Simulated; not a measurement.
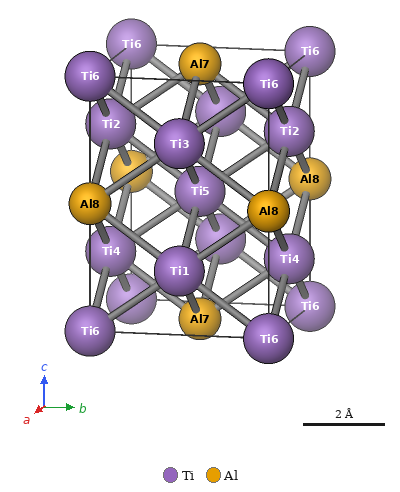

Fig. 1: The structure as given in the input (ball-and-stick view of the cell of the calculation, seen slightly off an axis; atoms are numbered from 1 in the order of the input). An atom can appear more than once, as a periodic image. Near neighbours in the periodic cell (some may lie outside the picture): Ti has 4 Al at 2.80 Å and 4 Ti at 2.80 Å; Ti has 8 Ti at 2.80 Å; Al has 8 Ti at 2.80 Å.

Run report: Ti₃Al, single-point calculation

The run: single-point calculation of Ti₃Al (Fm-3m, 8 atoms in the cell). Method and program: DFT r2SCAN, scalar-relativistic, plane waves, PAW, spin-polarised.

The structure derives from a Materials Project entry. It belongs to a series of runs on one base structure; here: the relaxed cell repeated 2 times. Figures and captions count atoms from 1; the log counts them from 0 in places.

Output
```
Engine: dft, x86_64-unknown-linux-gnu
Pseudopotentials: kind: paw
Pseudopotential: Ti, paw, valence charge 12, recommended cutoff 500 eV (meta_gga), Ti.paw
Pseudopotential: Al, paw, valence charge 3, recommended cutoff 500 eV (meta_gga), Al.paw
Functional definition: r2SCAN
  parameter k0 = 0.174
  parameter k1 = 0.065
  parameter a1 = 4.9479
  exchange = r2scan_x(k0 = k0, k1 = k1, a1 = a1)
  correlation = r2scan_c
Crystal: 8 atoms, lattice volume = 134.838 Å³
Basis set: ecut = 500 eV, 3411 PW (Γ), exchange–correlation on 144×144×192 points (64 copies of the dense FFT grid, shifted against one another)
Bands: 50, of which v1, the nominal top of the filled ones, is band 39 counted from 1 (38 counted from 0)
Symmetry: 32 space group operations
Space group: Fm-3m (ITA 225), of the structure as read, at distance tolerance 5.1e-5 Å
Magnetic group: BNS 225.116 (UNI 1618), of the structure as read, at distance tolerance 5.1e-5 Å
k-points: 60 of 384
Non-local potential: Ti, projectors of the file, l = 0: 3, l = 1: 2, l = 2: 3, l = 3: 1
Non-local potential: Al, projectors of the file, l = 0: 2, l = 1: 2, l = 2: 1
PAW form: soft (Blöchl's): semilocal exchange-correlation on the pseudo side does not see the compensation charge
PAW frozen core: Ti, regenerated for the run's functional (the file was generated under x = pbe(κ = 0.804, μ = 0.2195149727645171), c = pbe(β = 0.06672455060314922))
PAW frozen core: Al, regenerated for the run's functional (the file was generated under x = pbe(κ = 0.804, μ = 0.2195149727645171), c = pbe(β = 0.06672455060314922))
PAW one-centre angular grid: Ti, 590 points (default); XC on 160 Gauss nodes
PAW one-centre angular grid: Al, 302 points (default); XC on 160 Gauss nodes
Initial density: superposition of atomic densities (chi_scale 0.1, normalization cell)
Starting moments: Σ|m| = 4.2 μB on 6 of 8 sites
Initial wavefunctions: pseudopotential atomic-orbital guess
Functional: x = r2scan, c = r2scan; τ floored in thin density (d = 2e-4 eV/Å³)
SCF iter   1: F=—  HF=-16109.626922 eV  |F-HF|=—  |Δ(HF+E_count)|=         —  Δρ=3.62e-2 (↑3.62e-2 ↓2.37e-2)  dr2=4.51e0  dr2_τ=3.38e-2  dr2_m=2.16e-1  M=3.957 μB ∫|m|=4.043 μB  β_m=1.00  ethr=3.10e-3  ⟨swp⟩=5.5  Hψ=23234  notcnv=0
Mixer restart at iter 1: flushing history
preconditioner: auto → Kerker (q_TF=auto, 2.490 Å⁻¹)  [metal: Δε(μ)=0.003 eV  Ē_g=4.002 eV  σ=0.150 eV  W_gap=0.01  n_scr=36 (ndim 8)  ℏωp=17.5 eV  f_vac=0.000  D(μ)=10.14/eV (n_scr^D=122)]
spin=Collinear: Kerker preconditioning applied to the charge; magnetization (m = ρ↑ − ρ↓) channel mixes plain (no charge-response kernel on spin).
SCF iter   2: F=—  HF=-16109.053515 eV  |F-HF|=—  |Δ(HF+E_count)|=   5.73e-1  Δρ=1.84e-2 (↑1.64e-2 ↓1.84e-2)  dr2=1.66e0  dr2_τ=6.19e-3  dr2_m=2.77e-2  M=4.473 μB ∫|m|=4.657 μB  β_m=0.93  ethr=3.10e-3  ⟨swp⟩=3.8  Hψ=12441  notcnv=0  defer=282  κ⁻¹=1.0e0(r=1)
SCF iter   3: F=—  HF=-16108.612625 eV  |F-HF|=—  |Δ(HF+E_count)|=   4.41e-1  Δρ=7.75e-3 (↑6.53e-3 ↓7.75e-3)  dr2=2.40e-1  dr2_τ=1.96e-3  dr2_m=4.81e-3  M=4.973 μB ∫|m|=5.310 μB  β_m=1.00  ethr=2.12e-3  ⟨swp⟩=3.3  Hψ=10513  notcnv=0  defer=282  κ⁻¹=9.5e-2(r=2)
SCF iter   4: F=—  HF=-16108.848477 eV  |F-HF|=—  |Δ(HF+E_count)|=         —  Δρ=4.84e-3 (↑4.81e-3 ↓4.84e-3)  dr2=1.24e-1  dr2_τ=8.57e-4  dr2_m=8.95e-4  M=5.133 μB ∫|m|=5.499 μB  β_m=1.00  ethr=3.08e-4  ⟨swp⟩=2.1  Hψ=7670  notcnv=0  defer=326
Mixer restart at iter 4: flushing history
SCF iter   5: F=—  HF=-16108.922129 eV  |F-HF|=—  |Δ(HF+E_count)|=   7.37e-2  Δρ=3.81e-3 (↑3.74e-3 ↓3.81e-3)  dr2=8.29e-2  dr2_τ=4.94e-4  dr2_m=1.51e-4  M=5.120 μB ∫|m|=5.501 μB  β_m=1.00  ethr=1.59e-4  ⟨swp⟩=1.0  Hψ=6008  notcnv=0  defer=326  κ⁻¹=1.0e0(r=1)
SCF iter   6: F=—  HF=-16108.978627 eV  |F-HF|=—  |Δ(HF+E_count)|=   5.65e-2  Δρ=9.93e-4 (↑9.93e-4 ↓8.81e-4)  dr2=3.34e-3  dr2_τ=6.42e-5  dr2_m=3.74e-4  M=4.993 μB ∫|m|=5.439 μB  β_m=1.00  ethr=1.06e-4  ⟨swp⟩=2.2  Hψ=9334  notcnv=0  defer=326  κ⁻¹=6.1e-3(r=2)
SCF iter   7: F=—  HF=-16108.979047 eV  |F-HF|=—  |Δ(HF+E_count)|=   4.20e-4  Δρ=5.17e-4 (↑5.17e-4 ↓5.12e-4)  dr2=9.21e-4  dr2_τ=2.54e-5  dr2_m=6.14e-6  M=4.949 μB ∫|m|=5.394 μB  β_m=1.00  ethr=4.28e-6  ⟨swp⟩=2.2  Hψ=8087  notcnv=0  defer=326  κ⁻¹=1.1e-3(r=3)
SCF iter   8: F=—  HF=-16108.987274 eV  |F-HF|=—  |Δ(HF+E_count)|=   8.23e-3  Δρ=1.59e-4 (↑1.45e-4 ↓1.59e-4)  dr2=6.76e-5  dr2_τ=2.22e-6  dr2_m=5.35e-6  M=4.946 μB ∫|m|=5.377 μB  β_m=1.00  ethr=1.18e-6  ⟨swp⟩=2.0  Hψ=10387  notcnv=0  defer=326  κ⁻¹=1.8e-4(r=4)
SCF iter   9: F=—  HF=-16108.987847 eV  |F-HF|=—  |Δ(HF+E_count)|=   5.72e-4  Δρ=1.08e-4 (↑8.70e-5 ↓1.08e-4)  dr2=2.75e-5  dr2_τ=7.52e-7  dr2_m=2.59e-6  M=4.958 μB ∫|m|=5.387 μB  β_m=1.00  ethr=8.67e-8  ⟨swp⟩=2.5  Hψ=9356  notcnv=0  defer=330  κ⁻¹=1.1e-4(r=5)
SCF iter  10: F=—  HF=-16108.987868 eV  |F-HF|=—  |Δ(HF+E_count)|=   2.09e-5  Δρ=7.44e-5 (↑6.16e-5 ↓7.44e-5)  dr2=1.71e-5  dr2_τ=3.24e-7  dr2_m=4.82e-7  M=4.963 μB ∫|m|=5.393 μB  β_m=1.00  ethr=3.52e-8  ⟨swp⟩=2.0  Hψ=7830  notcnv=0  defer=326  κ⁻¹=2.3e-5(r=6)
SCF iter  11: F=—  HF=-16108.987892 eV  |F-HF|=—  |Δ(HF+E_count)|=   2.46e-5  Δρ=2.76e-5 (↑2.76e-5 ↓1.27e-5)  dr2=8.77e-7  dr2_τ=2.60e-8  dr2_m=3.67e-7  M=4.971 μB ∫|m|=5.400 μB  β_m=1.00  ethr=2.19e-8  ⟨swp⟩=3.0  Hψ=11501  notcnv=0  defer=328  κ⁻¹=2.7e-6(r=7)
SCF iter  12: F=—  HF=-16108.987890 eV  |F-HF|=—  |Δ(HF+E_count)|=   1.67e-6  Δρ=1.19e-5 (↑1.19e-5 ↓1.12e-5)  dr2=2.41e-7  dr2_τ=9.53e-9  dr2_m=9.60e-8  M=4.970 μB ∫|m|=5.399 μB  β_m=1.00  ethr=1.12e-9  ⟨swp⟩=2.0  Hψ=10061  notcnv=0  defer=330  κ⁻¹=1.2e-6(r=8)
SCF iter  13: F=—  HF=-16108.987893 eV  |F-HF|=—  |Δ(HF+E_count)|=   2.93e-6  Δρ=8.16e-6 (↑7.46e-6 ↓8.16e-6)  dr2=9.83e-8  dr2_τ=5.06e-9  dr2_m=4.28e-8  M=4.969 μB ∫|m|=5.398 μB  β_m=1.00  ethr=3.09e-10  ⟨swp⟩=2.5  Hψ=11205  notcnv=0  defer=330  κ⁻¹=3.0e-7(r=8)
SCF iter  14: F=—  HF=-16108.987894 eV  |F-HF|=—  |Δ(HF+E_count)|=   7.81e-7  Δρ=4.44e-6 (↑3.77e-6 ↓4.44e-6)  dr2=4.04e-8  dr2_τ=1.35e-9  dr2_m=7.92e-9  M=4.968 μB ∫|m|=5.397 μB  β_m=1.00  ethr=1.26e-10  ⟨swp⟩=2.0  Hψ=10432  notcnv=0  defer=330  κ⁻¹=2.5e-6(r=8)
SCF iter  15: F=—  HF=-16108.987895 eV  |F-HF|=—  |Δ(HF+E_count)|=   3.19e-7  Δρ=8.76e-7 (↑8.48e-7 ↓8.76e-7)  dr2=1.35e-9  dr2_τ=3.36e-11  dr2_m=9.05e-11  M=4.967 μB ∫|m|=5.397 μB  β_m=1.00  ethr=5.18e-11  ⟨swp⟩=2.3  Hψ=10873  notcnv=0  defer=330  κ⁻¹=8.1e-7(r=8)
SCF iter  16: F=-16108.987895 eV  HF=-16108.987894 eV  |F-HF|=2.14e-8  |Δ(HF+E_count)|=   1.98e-8  Δρ=1.26e-6 (↑1.01e-6 ↓1.26e-6)  dr2=1.75e-9  dr2_τ=7.48e-11  dr2_m=1.11e-9  M=4.967 μB ∫|m|=5.397 μB  ethr=1.74e-12  ⟨swp⟩=8.9  Hψ=22489  notcnv=0
SCF 1 converged in 16 iterations: F = -16108.987895 eV  dr2 = 1.75e-9
  greatest PAW one-centre occupation: 1.001 electrons in one spin orbital (limit 2), on the Ti atom at site 3 (counted from 0), in its partial waves of l = 1
```

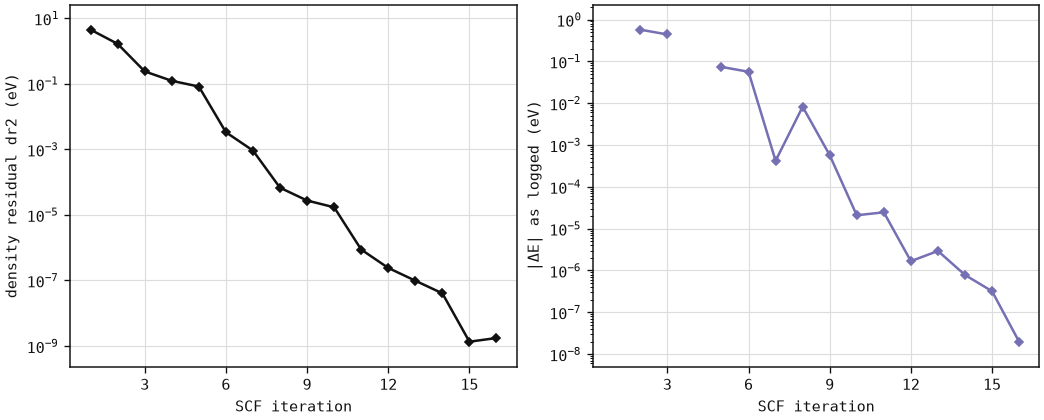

Fig. 2: Convergence of the self-consistent field: density residual dr2 and size of the energy change against the SCF iteration. The residual falls almost steadily, with no more than small rises.

```
this state was not tested for a lower state beside it, because the mixer in use, unlike msr1, does not test its closes by its own steps (another_mixer; see scf.mixing.algorithm and scf.lower_state_search)
SCF converged after 16 iterations
Magnetization: 4.9674 μB (41.4837 up, 36.5163 down)
Absolute magnetization: 5.4555 μB (∫|ρ↑−ρ↓|, with the PAW one-centre terms)
Spin contamination: 0.4225 ħ² per cell (⟨S²⟩ above its minimum at these occupations)
Per-site moments (μB) at R_I (Å): [(0.2935608710339369, 1.1539999235827574), (0.2935608710339368, 1.1539999235827572), (0.29356087103393674, 1.1539999235827572), (0.29356087103393697, 1.1539999235827574), (1.3547291329279392, 1.1539999235827572), (1.3547291329279396, 1.1539999235827574), (-0.05725567354384251, 1.1539999235827574), (-0.05725567354384253, 1.1539999235827572)]
Free energy (F): -16108.987895 eV
Harris-Foulkes:  -16108.987894 eV  (|F-HF|=2.14e-8)
Internal energy: -16108.910000 eV  (E = F + TS)
E sigma→0 (E₀):  -16108.948947 eV
Entropy (-TS):   -0.077894 eV (-9.737 meV/atom)
Fermi energy:    11.995667 eV
--- Per-component energies (eV) ---
  E_band       = -1061.529717
  E_kinetic    = 1684.893574
  E_local      = -5621.556582  (includes V_loc(G=0)·N_el)
  E_nonlocal   = 68.108920
  E_hartree    = 2351.546960
  E_xc         = -632.404267
  E_vxc        = -861.463869  (∫ρ·V_xc dr)
  E_paw        = -7290.138787  (= ΣΔE_a)
  E_vpaw       = -1092.242978  (= ΣTr[D̂ρ^β])
  E_aug_tail   = 0.000529  (compensation charges beyond the density's cutoff)
  E_vtau       = 57.636021  (kinetic-family band-sum trace: ∫τ·v_τ [+ j·A + Jᵃ·Aᵃ] dr)
  E_ewald      = -6667.719388
  E_core_change = -1.640959  (= ΣΔE_core)
  E_smearing   = -0.077894  (= −TS)
  E_closure    = -0.000000  (closes the sum)
  Σ components = -16108.987895   (vs F -16108.987895, Δ=0.00e0)
--- Forces (eV/Å), atoms counted from 1 ---
  atom   1  Ti    -0.00000000     0.00000000     0.00000000
  atom   2  Ti    -0.00000000     0.00000000     0.00000000
  atom   3  Ti    -0.00000000    -0.00000000    -0.00000000
  atom   4  Ti    -0.00000000    -0.00000000    -0.00000000
  atom   5  Ti    -0.00000000     0.00000000     0.00000000
  atom   6  Ti    -0.00000000     0.00000000     0.00000000
  atom   7  Al     0.00000000     0.00000000     0.00000000
  atom   8  Al     0.00000000     0.00000000    -0.00000000
  max |Σ_I F_I| component: 2.78e-17 eV/Å
--- Stress (GPa, compression-positive) ---
        0.026180       0.000000      -0.000000
        0.000000       0.014047      -0.000000
       -0.000000      -0.000000       0.014047
  P = ⅓ Tr σ = 0.0181 GPa (0.181 kbar)
--- Band table (eV; the first three rows and the last of 120) ---
  k-point 0 ↑: bands = ["-47.2639", "-47.1713", "-47.1590", "-47.1470", "-47.1463", "-47.0651", "-22.7204", "-22.7204", "-22.5770", "-22.5770", "-22.5763", "-22.4702", "-22.4362", "-22.4351", "-22.4351", "-22.4279", "-22.3108", "-22.3108", "-22.2980", "-22.1705", "-22.1705", "-22.1705", "-22.1521", "-22.1521", "3.8326", "6.5598", "7.8241", "9.3358", "9.5267", "9.9742", "9.9742", "9.9761", "10.1898", "10.1915", "11.1166", "11.1166", "11.2228", "11.2264", "11.2264", "11.2681", "11.2681", "11.8542", "12.8433", "12.8433", "13.1589", "14.1219", "14.1645", "14.1645", "14.1645", "14.3519"]
  k-point 1 ↑: bands = ["-47.2601", "-47.1876", "-47.1582", "-47.1478", "-47.1308", "-47.0680", "-22.7134", "-22.7134", "-22.5925", "-22.5925", "-22.5736", "-22.4969", "-22.4271", "-22.4216", "-22.4216", "-22.3912", "-22.3174", "-22.3174", "-22.3073", "-22.1835", "-22.1686", "-22.1686", "-22.1525", "-22.1525", "3.9491", "6.2062", "7.9406", "9.6354", "9.6393", "9.6697", "10.0286", "10.0286", "10.2588", "10.3627", "10.9583", "10.9583", "11.1155", "11.2402", "11.2402", "11.3418", "11.3418", "11.6172", "12.8582", "12.8582", "13.4175", "14.0021", "14.0052", "14.0052", "14.0607", "14.4986"]
  k-point 2 ↑: bands = ["-47.2493", "-47.2110", "-47.1560", "-47.1500", "-47.1094", "-47.0768", "-22.6932", "-22.6932", "-22.6262", "-22.6262", "-22.5652", "-22.5277", "-22.4020", "-22.3929", "-22.3929", "-22.3356", "-22.3356", "-22.3329", "-22.3328", "-22.2198", "-22.1637", "-22.1637", "-22.1544", "-22.1544", "4.2906", "5.5128", "8.2337", "9.1742", "9.9395", "10.1657", "10.1847", "10.1847", "10.4573", "10.5037", "10.6953", "10.6953", "10.8061", "11.1836", "11.2789", "11.2789", "11.3681", "11.3681", "12.9812", "12.9812", "13.6444", "13.6444", "13.8646", "13.8871", "13.9080", "14.7216"]
  k-point 59 ↓: bands = ["-46.8551", "-46.8551", "-46.8551", "-46.8551", "-45.6650", "-45.6650", "-22.1984", "-22.1984", "-22.1461", "-22.1461", "-22.0934", "-22.0934", "-22.0934", "-22.0934", "-21.9880", "-21.9880", "-21.9878", "-21.9878", "-20.8701", "-20.8701", "-20.8701", "-20.8701", "-20.8452", "-20.8452", "6.6065", "6.6065", "8.9266", "8.9266", "8.9266", "8.9266", "10.0559", "10.0559", "11.2495", "11.2495", "11.8540", "11.8540", "11.8540", "11.8540", "13.0399", "13.0399", "13.1772", "13.1772", "13.1772", "13.1772", "13.3329", "13.3329", "14.0248", "14.0248", "15.0956", "15.0956"]
--- Löwdin populations: 8 sites ---
  site symbol       q [e]    m [muB]
     0     Ti     11.5073     0.3579
     1     Ti     11.5073     0.3579
     2     Ti     11.5073     0.3579
     3     Ti     11.5073     0.3579
     4     Ti     11.6504     1.7303
     5     Ti     11.6504     1.7303
     6     Al      3.9597    -0.0814
     7     Al      3.9597    -0.0814
  spilling = 0.009625 (of n_electrons = 78.000000)
```

File populations.tsv
```
# site	symbol	l	j	q_up	q_dn
# orbitals = lowdin
# n_electrons = 78.000000
# spilling = 0.009625
0	Ti	0_3S	-	0.945140	0.945115
0	Ti	0_4S	-	0.348003	0.321307
0	Ti	1_3P	-	2.995433	2.991855
0	Ti	2_3D	-	1.644024	1.316378
1	Ti	0_3S	-	0.945140	0.945115
1	Ti	0_4S	-	0.348003	0.321307
1	Ti	1_3P	-	2.995433	2.991855
1	Ti	2_3D	-	1.644024	1.316378
2	Ti	0_3S	-	0.945140	0.945115
2	Ti	0_4S	-	0.348003	0.321307
2	Ti	1_3P	-	2.995433	2.991855
2	Ti	2_3D	-	1.644024	1.316378
3	Ti	0_3S	-	0.945140	0.945115
3	Ti	0_4S	-	0.348003	0.321307
3	Ti	1_3P	-	2.995433	2.991855
3	Ti	2_3D	-	1.644024	1.316378
4	Ti	0_3S	-	0.951990	0.953654
4	Ti	0_4S	-	0.427196	0.375341
4	Ti	1_3P	-	2.993327	2.990562
4	Ti	2_3D	-	2.317813	0.640507
5	Ti	0_3S	-	0.951990	0.953654
5	Ti	0_4S	-	0.427196	0.375341
5	Ti	1_3P	-	2.993327	2.990562
5	Ti	2_3D	-	2.317813	0.640507
6	Al	0_3S	-	0.521967	0.536474
6	Al	1_3P	-	1.417191	1.484101
7	Al	0_3S	-	0.521967	0.536474
7	Al	1_3P	-	1.417191	1.484101
```

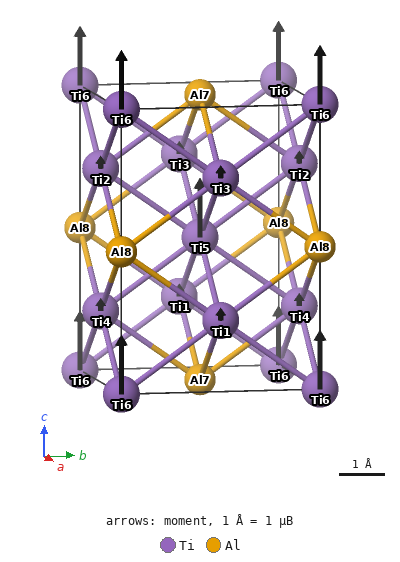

Fig. 3: Magnetic moments of the sites as black arrows (ball-and-stick view of the cell of the calculation, seen slightly off an axis; atoms are numbered from 1 in the order of the input); small moments hardly show. The run is collinear, so the axis drawn is arbitrary. Site moments: Ti5, Ti6 (1.35 μB); Ti1, Ti2, Ti3, Ti4 (0.29 μB); Al7, Al8 (−0.06 μB). They are counted near the atoms and needn't add up to the moment of the cell.

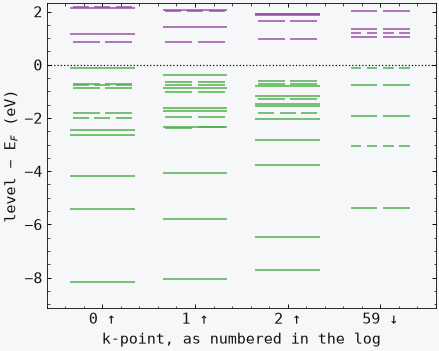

Fig. 4: Kohn–Sham levels near the Fermi level (dotted) at the few k-points that the log prints; levels within 0.02 eV of each other stand side by side. The system is metallic on the full mesh.

This output came from the following input.

Input
```yaml
crystal:
  lattice:
    - [0.0, -3.2303620195, -3.2303620195]
    - [0.0, 3.2303620195, -3.2303620195]
    - [6.4607240391, 0.0, 0.0]
  atoms:
    - { symbol: Ti, position: [0.0, 0.5, 0.25], spin: 0.3 }
    - { symbol: Ti, position: [0.5, 0.0, 0.75], spin: 0.3 }
    - { symbol: Ti, position: [0.0, 0.5, 0.75], spin: 0.3 }
    - { symbol: Ti, position: [0.5, 0.0, 0.25], spin: 0.3 }
    - { symbol: Ti, position: [0.5, 0.5, 0.5], spin: 1.5 }
    - { symbol: Ti, position: [0.0, 1.0, 0.0], spin: 1.5 }
    - { symbol: Al, position: [0.5, 0.5, 0.0] }
    - { symbol: Al, position: [0.0, 0.0, 0.5] }
basis:
  ecutwfc: 500
kpoints:
  mp_grid: { grid: [8, 8, 6] }
hamiltonian:
  xc: r2scan
scf:
  occupations: { method: gaussian, width: 0.15 }
output:
  forces: true
  stress: true
  eigenvalues: true
  populations: true
magnetization:
  spin_polarized: true
```

Command:
```bash
dft run input.yaml --threads 2 --pin off --max-ram 5120MiB --backend cpu --events-out ev --progress --plain --runs-dir out
```

Results in brief

| quantity | value |
| --- | --- |
| outcome | converged |
| space group (tolerance 0.01 Å) | Fm-3m (225) |
| electrons treated | 78 |
| free energy | −16108.9879 eV |
| Fermi energy | 11.996 eV |
| gap on the k-point mesh | none (metallic) |
| net moment of the cell | 4.97 μB |
| integrated absolute moment | 5.46 μB |
| pressure | 0.02 GPa |
| largest force (length of the vector) | under 0.001 eV/Å |
| hardware | 2 threads of Intel Xeon (Sapphire Rapids), 64 GiB of memory available, shared host |
| wall time | 69 s (CPU time 2.2 min) |
| peak memory | 1.2 GiB |

Remarks

The electronic state found may not be the lowest one. The program warns: the state was not tested for a lower one.
